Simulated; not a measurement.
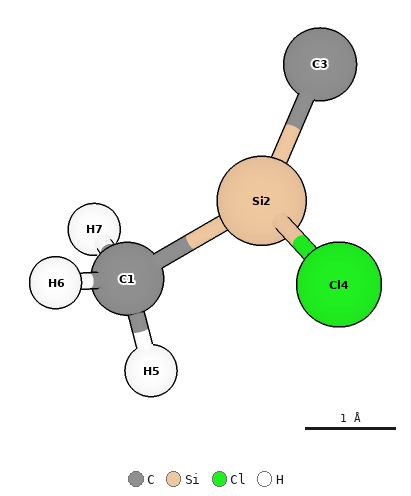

The starting structure (ball-and-stick view, seen at a tilt; atoms are numbered from 1 in the order of the input).

# Geometry relaxation of C2H3ClSi

System: C2H3ClSi.
Method: RKS PBE0-D4/def2-TZVP.

Figures and captions count atoms from 1; the log counts them from 0 in places.

The program's output:
```
Functional definition: PBE0
  name "PBE0"
  cite "Adamo & Barone, J. Chem. Phys. 110, 6158 (1999) doi:10.1063/1.478522"
  cite "Perdew, Burke & Ernzerhof, Phys. Rev. Lett. 77, 3865 (1996) doi:10.1103/PhysRevLett.77.3865"
  parent pbe
  parameter a = 0.25
  parameter kappa = 0.804
  parameter beta = 0.06672455060314922
  exchange = (1 - a)*pbe_x(kappa = kappa, mu = beta*pi^2/3) + a*exact_x
  correlation = pbe_c(beta = beta)
1028 factors; their error is unknown
mean field evaluation 1: about -22503.7695 eV, gradient 5.0e1 eV
mean field evaluation 2: about -22497.5463 eV, gradient 6.3e1 eV
mean field evaluation 4: about -22509.8145 eV, gradient 4.5e0 eV
mean field evaluation 8: about -22509.8725 eV, gradient 1.2e-1 eV
mean field evaluation 16: about -22509.9370 eV, gradient 2.2e-4 eV
mean field -22509.93696070 eV, -827.2249255226 hartree, gradient 2.0e-5 eV, S^2 0.000000; 2 other end points of the search recorded, 0 dependent functions left out
the calculation of the forces begins
reference -22509.93698972 eV, -827.2249265888 hartree; 23, 23 occupied and 131, 131 virtual orbitals, 1028 factors
relax step   1: F+E_penalty+E_count = -22510.08204745 eV  Δ(F+E_penalty+E_count) = +0.000e0 eV  max|allowed force component| = 6.246e-1 eV/Å  Δτ_max = 0.0000 Å  (54 SCF iters, accepted)
these checks for a lower state are left out or cut short: starts, cluster_reference, orbital_swaps, neighbouring_geometries, increment
1028 factors; their error is unknown
mean field evaluation 32: about -22509.9755 eV, gradient 2.4e-5 eV
mean field -22509.97547491 eV, -827.2263408935 hartree, gradient 2.4e-5 eV, S^2 0.000000; 0 other end points of the search recorded, 0 dependent functions left out
the calculation of the forces begins
reference -22509.97550380 eV, -827.2263419552 hartree; 23, 23 occupied and 131, 131 virtual orbitals, 1028 factors
relax step   2: F+E_penalty+E_count = -22510.12177484 eV  Δ(F+E_penalty+E_count) = -3.973e-2 eV  max|allowed force component| = 1.920e-1 eV/Å  Δτ_max = 0.0450 Å  (38 SCF iters, accepted)
these checks for a lower state are left out or cut short: starts, cluster_reference, orbital_swaps, neighbouring_geometries, increment
1028 factors; their error is unknown
mean field -22509.97902461 eV, -827.2264713425 hartree, gradient 2.1e-5 eV, S^2 0.000000; 0 other end points of the search recorded, 0 dependent functions left out
the calculation of the forces begins
reference -22509.97905343 eV, -827.2264724018 hartree; 23, 23 occupied and 131, 131 virtual orbitals, 1028 factors
relax step   3: F+E_penalty+E_count = -22510.12572946 eV  Δ(F+E_penalty+E_count) = -3.955e-3 eV  max|allowed force component| = 4.314e-2 eV/Å  Δτ_max = 0.0157 Å  (39 SCF iters, accepted)
these checks for a lower state are left out or cut short: starts, cluster_reference, orbital_swaps, neighbouring_geometries, increment
1028 factors; their error is unknown
mean field -22509.97914666 eV, -827.2264758281 hartree, gradient 2.0e-5 eV, S^2 0.000000; 0 other end points of the search recorded, 0 dependent functions left out
the calculation of the forces begins
reference -22509.97917549 eV, -827.2264768872 hartree; 23, 23 occupied and 131, 131 virtual orbitals, 1028 factors
relax step   4: F+E_penalty+E_count = -22510.12584972 eV  Δ(F+E_penalty+E_count) = -1.203e-4 eV  max|allowed force component| = 1.166e-2 eV/Å  Δτ_max = 0.0034 Å  (40 SCF iters, accepted)
these checks for a lower state are left out or cut short: starts, cluster_reference, orbital_swaps, neighbouring_geometries, increment
1028 factors; their error is unknown
mean field -22509.97925002 eV, -827.2264796265 hartree, gradient 2.0e-5 eV, S^2 0.000000; 0 other end points of the search recorded, 0 dependent functions left out
the calculation of the forces begins
reference -22509.97927885 eV, -827.2264806856 hartree; 23, 23 occupied and 131, 131 virtual orbitals, 1028 factors
relax step   5: F+E_penalty+E_count = -22510.12593360 eV  Δ(F+E_penalty+E_count) = -8.388e-5 eV  max|allowed force component| = 1.411e-2 eV/Å  Δτ_max = 0.0075 Å  (41 SCF iters, accepted)
these checks for a lower state are left out or cut short: starts, cluster_reference, orbital_swaps, neighbouring_geometries, increment
1028 factors; their error is unknown
mean field -22509.97926502 eV, -827.2264801776 hartree, gradient 2.0e-5 eV, S^2 0.000000; 0 other end points of the search recorded, 0 dependent functions left out
the calculation of the forces begins
reference -22509.97929385 eV, -827.2264812369 hartree; 23, 23 occupied and 131, 131 virtual orbitals, 1028 factors
relax step   6: F+E_penalty+E_count = -22510.12595714 eV  Δ(F+E_penalty+E_count) = -2.354e-5 eV  max|allowed force component| = 1.038e-2 eV/Å  Δτ_max = 0.0072 Å  (40 SCF iters, accepted)
these checks for a lower state are left out or cut short: starts, cluster_reference, orbital_swaps, neighbouring_geometries, increment
1028 factors; their error is unknown
mean field evaluation 64: about -22509.9792 eV, gradient 2.6e-1 eV
mean field -22509.97928387 eV, -827.2264808702 hartree, gradient 2.0e-5 eV, S^2 0.000000; 0 other end points of the search recorded, 0 dependent functions left out
the calculation of the forces begins
reference -22509.97931269 eV, -827.2264819294 hartree; 23, 23 occupied and 131, 131 virtual orbitals, 1028 factors
relax step   7: F+E_penalty+E_count = -22510.12596755 eV  Δ(F+E_penalty+E_count) = -1.041e-5 eV  max|allowed force component| = 3.523e-3 eV/Å  Δτ_max = 0.0023 Å  (40 SCF iters, accepted)
```

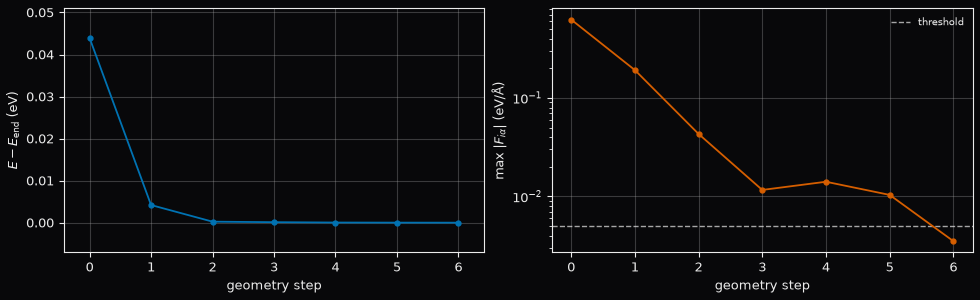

Progress of the relaxation, step by step (the first geometry is step 0 here and step 1 in the log).

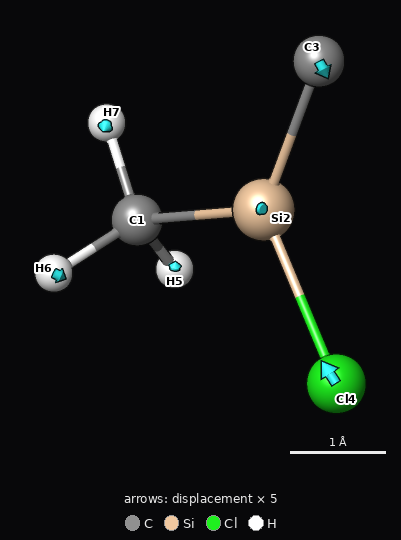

The starting structure with the displacements as teal arrows, magnified 5 times (ball-and-stick view, seen at a tilt). The two geometries are laid on each other by the best rigid fit. Over 6 geometry steps the energy falls by 0.044 eV. Largest force component: 0.62 eV/Å at the start, 0.0035 eV/Å at the end. The atom that moves furthest after the best rigid fit is Cl4 (0.061 Å). By element the largest moves are Cl 0.061 Å, C 0.045 Å, H 0.032 Å, Si 0.023 Å. Distances before and after: Si2–Cl4 2.078 → 2.037 Å, C1–Si2 1.880 → 1.854 Å, Si2–C3 1.803 → 1.780 Å, C1–H5 1.109 → 1.092 Å. Among the angles that change: C3–Si2–Cl4 122.3° → 120.1°, C1–Si2–C3 123.0° → 125.0°. (Atoms are counted from 1 in the order of the input.)

```
1028 factors; their error is unknown
mean field -22509.97928387 eV, -827.2264808702 hartree, gradient 2.9e-5 eV, S^2 0.000000; 1 other end points of the search recorded, 0 dependent functions left out
the calculation of the forces begins
reference -22509.97931269 eV, -827.2264819294 hartree; 23, 23 occupied and 131, 131 virtual orbitals, 1028 factors
Total energy: -22510.12599637 eV, -827.2318724554 hartree
Atom 0 at    -0.476918     1.136446    -0.295793 Å, force    -0.001358     0.001957     0.000548 eV/Å
Atom 1 at    -0.566765    -0.498282     0.574726 Å, force    -0.001340    -0.003523     0.000723 eV/Å
Atom 2 at     0.708196    -1.740454     0.551123 Å, force     0.000115     0.000580     0.000028 eV/Å
Atom 3 at    -2.288208    -0.822292     1.614347 Å, force     0.000863     0.000640    -0.000280 eV/Å
Atom 4 at    -1.290587     1.225392    -1.018667 Å, force     0.002106    -0.000258     0.000396 eV/Å
Atom 5 at    -0.553372     1.953382     0.424829 Å, force     0.001231    -0.000587    -0.001932 eV/Å
Atom 6 at     0.476903     1.213691    -0.821900 Å, force    -0.001617     0.001192     0.000517 eV/Å
Dipole moment:    -0.318161     0.695485    -0.188504 e Å
```

Trajectory as extended XYZ (Å, eV, eV/Å), 7 frames, from step=1 to step=7:
```
7
Properties=species:S:1:pos:R:3:forces:R:3 step=1 energy=-22510.08205
C    -0.4729    1.1403   -0.2980   -0.0367   0.1163  -0.0513
Si   -0.5740   -0.5143    0.5892   -0.1124  -0.0842   0.0922
C     0.7521   -1.7355    0.5460   -0.4414   0.3688   0.0331
Cl   -2.3457   -0.8370    1.6266    0.6246   0.1160  -0.3627
H    -1.3089    1.2356   -1.0203    0.4120  -0.0412   0.3682
H    -0.5287    1.9720    0.4333    0.0160  -0.4148  -0.3657
H     0.4874    1.2067   -0.8481   -0.4620  -0.0608   0.2864
7
Properties=species:S:1:pos:R:3:forces:R:3 step=2 energy=-22510.12177
C    -0.4778    1.1369   -0.2943    0.0094  -0.0589   0.0193
Si   -0.5713   -0.5070    0.5836    0.1118   0.0270  -0.0736
C     0.7337   -1.7318    0.5497   -0.1920   0.1619   0.0141
Cl   -2.3102   -0.8200    1.6048    0.0760  -0.0053  -0.0312
H    -1.3028    1.2305   -1.0105    0.1176  -0.0137   0.1011
H    -0.5370    1.9588    0.4289    0.0067  -0.1160  -0.1002
H     0.4746    1.2005   -0.8336   -0.1294   0.0051   0.0705
7
Properties=species:S:1:pos:R:3:forces:R:3 step=3 energy=-22510.12573
C    -0.4760    1.1343   -0.2944   -0.0092  -0.0389   0.0223
Si   -0.5723   -0.5000    0.5792    0.0431   0.0133  -0.0292
C     0.7197   -1.7247    0.5500   -0.0145   0.0025   0.0052
Cl   -2.2997   -0.8229    1.6058   -0.0174  -0.0053   0.0138
H    -1.2959    1.2266   -1.0088   -0.0089   0.0095  -0.0149
H    -0.5396    1.9516    0.4262   -0.0017   0.0179   0.0058
H     0.4730    1.2031   -0.8294    0.0086   0.0011  -0.0029
7
Properties=species:S:1:pos:R:3:forces:R:3 step=4 energy=-22510.12585
C    -0.4765    1.1342   -0.2943   -0.0089  -0.0090   0.0072
Si   -0.5709   -0.4997    0.5781    0.0032   0.0117  -0.0084
C     0.7175   -1.7272    0.5495    0.0002  -0.0093   0.0039
Cl   -2.2977   -0.8229    1.6082    0.0010  -0.0028   0.0028
H    -1.2946    1.2267   -1.0115   -0.0001   0.0031  -0.0040
H    -0.5426    1.9524    0.4257   -0.0007   0.0043   0.0005
H     0.4739    1.2043   -0.8271    0.0053   0.0020  -0.0020
7
Properties=species:S:1:pos:R:3:forces:R:3 step=5 energy=-22510.12593
C    -0.4770    1.1350   -0.2949   -0.0051   0.0141  -0.0067
Si   -0.5700   -0.4992    0.5758   -0.0035   0.0001   0.0045
C     0.7127   -1.7328    0.5496    0.0016  -0.0066   0.0012
Cl   -2.2927   -0.8238    1.6134    0.0048   0.0010  -0.0030
H    -1.2914    1.2271   -1.0167    0.0041  -0.0023   0.0037
H    -0.5483    1.9534    0.4247   -0.0003  -0.0058  -0.0014
H     0.4760    1.2082   -0.8232   -0.0016  -0.0007   0.0017
7
Properties=species:S:1:pos:R:3:forces:R:3 step=6 energy=-22510.12596
C    -0.4769    1.1357   -0.2954   -0.0032   0.0080  -0.0022
Si   -0.5672   -0.4993    0.5749   -0.0001   0.0104  -0.0047
C     0.7098   -1.7391    0.5518    0.0042  -0.0052   0.0000
Cl   -2.2895   -0.8216    1.6128   -0.0041  -0.0026   0.0036
H    -1.2914    1.2256   -1.0174    0.0018  -0.0007   0.0058
H    -0.5512    1.9529    0.4253   -0.0029  -0.0054  -0.0029
H     0.4757    1.2136   -0.8234    0.0043  -0.0044   0.0004
7
Properties=species:S:1:pos:R:3:forces:R:3 step=7 energy=-22510.12597
C    -0.4769    1.1364   -0.2958   -0.0014   0.0020   0.0005
Si   -0.5668   -0.4983    0.5747   -0.0013  -0.0035   0.0007
C     0.7082   -1.7405    0.5511    0.0001   0.0006   0.0000
Cl   -2.2882   -0.8223    1.6143    0.0009   0.0006  -0.0003
H    -1.2906    1.2254   -1.0187    0.0021  -0.0003   0.0004
H    -0.5534    1.9534    0.4248    0.0012  -0.0006  -0.0019
H     0.4769    1.2137   -0.8219   -0.0016   0.0012   0.0005
```

This output came from the following input.

The input:
```yaml
crystal:
  periodic: [false, false, false]
  atoms:
    - {symbol: C, position_ang: [-0.472876, 1.140320, -0.297953]}
    - {symbol: Si, position_ang: [-0.574035, -0.514271, 0.589158]}
    - {symbol: C, position_ang: [0.752132, -1.735488, 0.546011]}
    - {symbol: Cl, position_ang: [-2.345699, -0.836973, 1.626577]}
    - {symbol: H, position_ang: [-1.308899, 1.235632, -1.020338]}
    - {symbol: H, position_ang: [-0.528728, 1.971959, 0.433318]}
    - {symbol: H, position_ang: [0.487354, 1.206705, -0.848108]}
basis:
  gaussian: {orbitals: def2-TZVP}
hamiltonian: {xc: pbe0, dispersion: d4}
relax: {f_tol: 0.005, max_steps: 200}
```

Launch command:
```bash
dft run in.yaml --threads 2 --pin off --events-out ev --progress --plain --max-ram 4352MiB
```

Key numbers:

| quantity | value |
| --- | --- |
| outcome | converged |
| total energy | −22510.1260 eV |
| mean-field energy | −22509.9793 eV |
| dispersion energy | −0.1467 eV |
| SCF solution under orbital rotations | stable |
| largest force (length of the vector) at the end | 0.004 eV/Å |
| dipole moment | 3.78 D |
| hardware | 2 threads of Intel Xeon @ 2.50GHz, 11 GiB of memory available, shared host |
| wall time | 46 s (CPU time 87 s) |
| peak memory | 0.34 GiB |
